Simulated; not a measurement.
# AlSiH+ (doublet): inputs that go wrong

3 inputs are run for AlSiH+ (doublet) as typed; the log has to tell whether the result can be used and what must change.

The runs use an electronic-structure code, Gaussian basis; the settings change from run to run.

15 further runs of the same task are left out: 3 for a known fault of the program, 6 that didn't finish, 6 set aside as unsound or not needed. Runs told in other sessions of the task aren't counted.

### Step 1. What is computed

The geometry is a PBE0/def2-TZVP stationary point (not a proven minimum) of the parent state, kept for this charge and spin.

3 atoms, charge 1, spin multiplicity 2.

Atoms are counted from 1 here; the program's logs count them from 0.

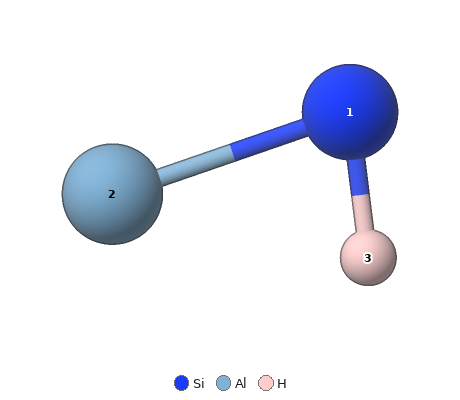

The structure; silicon blue, aluminium light blue, hydrogen pink; atoms are numbered from 1 in the order of the file.

### Step 2. Try 1

The input, in.yaml:

```yaml
crystal:
  periodic: [false, false, false]
  atoms:
    - {symbol: Si, position_ang: [0.000000, -0.066010, 1.277710]}
    - {symbol: Al, position_ang: [0.000000, 0.014356, -1.367591]}
    - {symbol: H, position_ang: [0.000000, 1.455013, 1.006599]}
basis:
  gaussian: {orbitals: STO-3G}
total_charge: 1
magnetization: {spin_polarized: true, initial_magnetization: 1}
correlation: {method: bccd_t, electrons: outside_noble_gas, diis_vectors: 1}
nroots: 3
output: {forces: true}
```

Started as:

```bash
$ dft run in.yaml --threads 1 --pin off --events-out ev --progress --plain --max-ram 2393MiB
```

Output:

```text
Error: YAML parse error: error: line 12 column 1: unknown field `nroots`, expected one of crystal, accuracy, basis, kpoints, hamiltonian, magnetization, projection, total_charge, correlation, batch, efield, external_charges, scf, relax, neb, saddle, md, ramp, phonons, dielectric, real_time, elastic, magnetic_configurations, gw, evaluate, workflow, output, checkpoint, execution
  --> <input>:12:1
   |
10 | magnetization: {spin_polarized: true, initial_magnetization: 1}
11 | correlation: {method: bccd_t, electrons: outside_noble_gas, diis_…
12 | nroots: 3
   | ^ unknown field `nroots`, expected one of crystal, accuracy, basis, kpoints, hamiltonian, magnetization, projection, total_charge, correlation, batch, efield, external_charges, scf, relax, neb, saddle, md, ramp, phonons, dielectric, real_time, elastic, magnetic_configurations, gw, evaluate, workflow, output, checkpoint, execution
13 | output: {forces: true}
   |
```

Wall time 0.03 s (1 thread of Intel Xeon at 2.60GHz, shared host).

**Diagnosis.** The run was refused. The input holds a key that the program doesn't read here. Cure: remove it or spell it as the reference does.

### Step 3. Try 2

The input, in.yaml:

```yaml
crystal:
  periodic: [false, false, false]
  atoms:
    - {symbol: Si, position_ang: [0.000000, -0.066010, 1.277710]}
    - {symbol: Al, position_ang: [0.000000, 0.014356, -1.367591]}
    - {symbol: H, position_ang: [0.000000, 1.455013, 1.006599]}
basis:
  gaussian: {orbitals: def2-SVP}
total_charge: 1
magnetization: {spin_polarized: false, initial_magnetization: 1}
correlation: {method: dmrg, electrons: outside_noble_gas}
scf: {lower_state_search: off}
```

Launched as before.

Output:

```text
Error: YAML parse error: error: line 11 column 23: unknown variant `dmrg`, expected one of mp2, rpa, ccsd, ccsd_t, bccd, bccd_t, ccsdt, ccsdt_q, ccsdt_q_b, ccsdtq, fci, sc_nevpt2, fic_nevpt4_sd, fic_mrcisd_q, fic_mrcisd_q_relaxed
  --> <input>:11:23
   |
 9 | total_charge: 1
10 | magnetization: {spin_polarized: false, initial_magnetization: 1}
11 | correlation: {method: dmrg, electrons: outside_noble_gas}
   |                       ^ unknown variant `dmrg`, expected one of mp2, rpa, ccsd, ccsd_t, bccd, bccd_t, ccsdt, ccsdt_q, ccsdt_q_b, ccsdtq, fci, sc_nevpt2, fic_nevpt4_sd, fic_mrcisd_q, fic_mrcisd_q_relaxed
12 | scf: {lower_state_search: off}
   |
```

Run time: 0.03 s. Hardware: 1 thread of Intel Xeon at 2.60GHz, shared host.

Diagnosis: The run was refused. The method's name isn't one that the program knows. Cure: name one from the list in the message.

### Step 4. Try 3

The input, in.yaml:

```yaml
crystal:
  periodic: [false, false, false]
  atoms:
    - {symbol: Si, position_ang: [0.000000, -0.066010, 1.277710]}
    - {symbol: Al, position_ang: [0.000000, 0.014356, -1.367591]}
    - {symbol: H, position_ang: [0.000000, 1.455013, 1.006599]}
basis:
  gaussian: {orbitals: "6-31G*"}
total_charge: 1
magnetization: {spin_polarized: false, initial_magnetization: 1}
correlation: {active_space: {ras: {orbitals: [3, 1, 26], electrons: 4, max_holes: 2, max_particles: 2}, fixed_orbitals: true}}
output: {forces: true}
```

Same command.

Output:

```text
Functional definition: HF
  name "HF"
  cite "Fock, Z. Phys. 61, 126 (1930) doi:10.1007/BF01340294"
  parent pbe
  exchange = exact_x
  correlation = 0
362 factors; integrals over basis functions are off by at most 1.0e-3 eV
mean field evaluation 1: about -14449.6500 eV, gradient 1.1e1 eV
mean field evaluation 2: about -14449.6676 eV, gradient 1.1e1 eV
mean field evaluation 4: about -14450.6038 eV, gradient 1.4e0 eV
mean field evaluation 8: about -14450.6613 eV, gradient 1.1e-1 eV
mean field evaluation 16: about -14450.7087 eV, gradient 4.1e-1 eV
mean field evaluation 32: about -14442.7122 eV, gradient 8.2e0 eV
mean field evaluation 64: about -14451.1976 eV, gradient 4.3e-1 eV
mean field -14451.19957742 eV, -531.0717890954 hartree, gradient 1.8e-6 eV, S^2 0.750000; 9 other end points of the search recorded, 0 dependent functions left out
reference -14451.19957742 eV, -531.0717890954 hartree; 14, 13 occupied and 26, 27 virtual orbitals, 362 factors
Error: 4 electrons in 30 orbitals form no window around the highest filled level of the reference
```

Run time: 0.72 s. Hardware: 1 thread of Intel Xeon at 2.60GHz, shared host.

What is wrong: The run stopped with an error. The electron count of the restricted space is wrong. Cure: count the correlated electrons again.

### Step 5. How the runs ended

```
try                  level                ended                                                     cause    time
  1  BCCD(T) on UHF/STO-3G              refused  the input holds a key that the program doesn't read here  0.03 s
  2        'dmrg'/def2-SVP              refused        the method's name isn't one that the program knows  0.03 s
  3            CISD/6-31G*  stopped by an error       the electron count of the restricted space is wrong  0.72 s
```

2 refused, 1 stopped by an error.
